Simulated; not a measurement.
## Run report: C$_{2}$HF$_{3}$, single-point calculation

The run: single-point calculation of C$_{2}$HF$_{3}$, SMILES FC=C(F)F. Method and program: RKS BLYP-D4/def2-TZVPP.

The geometry comes from this level: PBE0-D4/def2-TZVP.

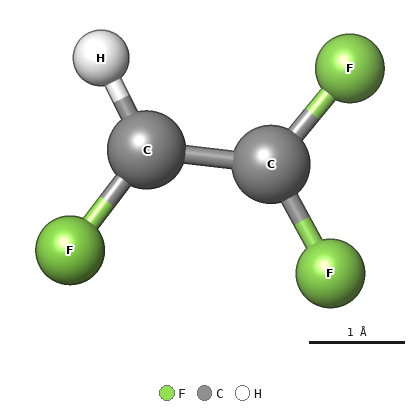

The structure as given in the input (ball-and-stick view, seen on its broad side).

Key numbers

```tsv
quantity	value
outcome	converged
total energy	−10242.8821 eV
mean-field energy	−10242.6986 eV
dispersion energy	−0.1835 eV
SCF solution under orbital rotations	stable
HOMO	−6.06 eV
LUMO	−0.39 eV
hardware	2 CPU threads, shared host
wall time	1 s (CPU time 1.8 s)
peak memory	0.17 GiB
```

Input file
```yaml
crystal:
  periodic: [false, false, false]
  atoms:
    - {symbol: F, position_ang: [-0.886015, -0.775584, 1.311859]}
    - {symbol: C, position_ang: [-0.353344, 0.181577, 0.553560]}
    - {symbol: C, position_ang: [0.342718, -0.121330, -0.526578]}
    - {symbol: F, position_ang: [0.577847, -1.334065, -0.955275]}
    - {symbol: F, position_ang: [0.885479, 0.786954, -1.303108]}
    - {symbol: H, position_ang: [-0.524588, 1.198448, 0.873443]}
basis:
  gaussian: {orbitals: def2-TZVPP}
hamiltonian: {xc: {name: BLYP}, dispersion: d4}
output: {orbitals: {seedname: orbitals}}
```

Output
```
Functional definition: BLYP
  name "BLYP"
  cite "Becke, Phys. Rev. A 38, 3098 (1988) doi:10.1103/PhysRevA.38.3098"
  cite "Lee, Yang & Parr, Phys. Rev. B 37, 785 (1988) doi:10.1103/PhysRevB.37.785"
  parameter beta = 0.0042
  parameter a = 0.04918
  parameter b = 0.132
  parameter c = 0.2533
  parameter d = 0.349
  exchange = b88_x(beta = beta)
  correlation = lyp_c(a = a, b = b, c = c, d = d)
887 factors; their error is unknown
mean field evaluation 1: about -10238.2875 eV, gradient 4.9e1 eV
mean field evaluation 2: about -10234.0156 eV, gradient 6.2e1 eV
mean field evaluation 4: about -10242.6971 eV, gradient 3.7e0 eV
mean field evaluation 8: about -10242.6981 eV, gradient 4.3e-1 eV
mean field evaluation 16: about -10242.6983 eV, gradient 3.8e-5 eV
mean field -10242.69831550 eV, -376.4122203443 hartree, gradient 3.8e-5 eV, S^2 0.000000; 0 other end points of the search recorded, 0 dependent functions left out
reference -10242.69855304 eV, -376.4122290736 hartree; 20, 20 occupied and 149, 149 virtual orbitals, 887 factors
Total energy: -10242.88209850 eV, -376.4189742449 hartree
```

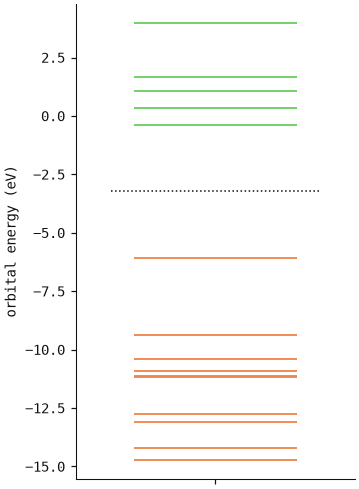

Orbital energies near the frontier; the dotted line parts filled from empty levels, and levels within 0.02 eV of each other stand side by side. Highest filled −6.06 eV, lowest empty −0.39 eV, 5.67 eV apart.
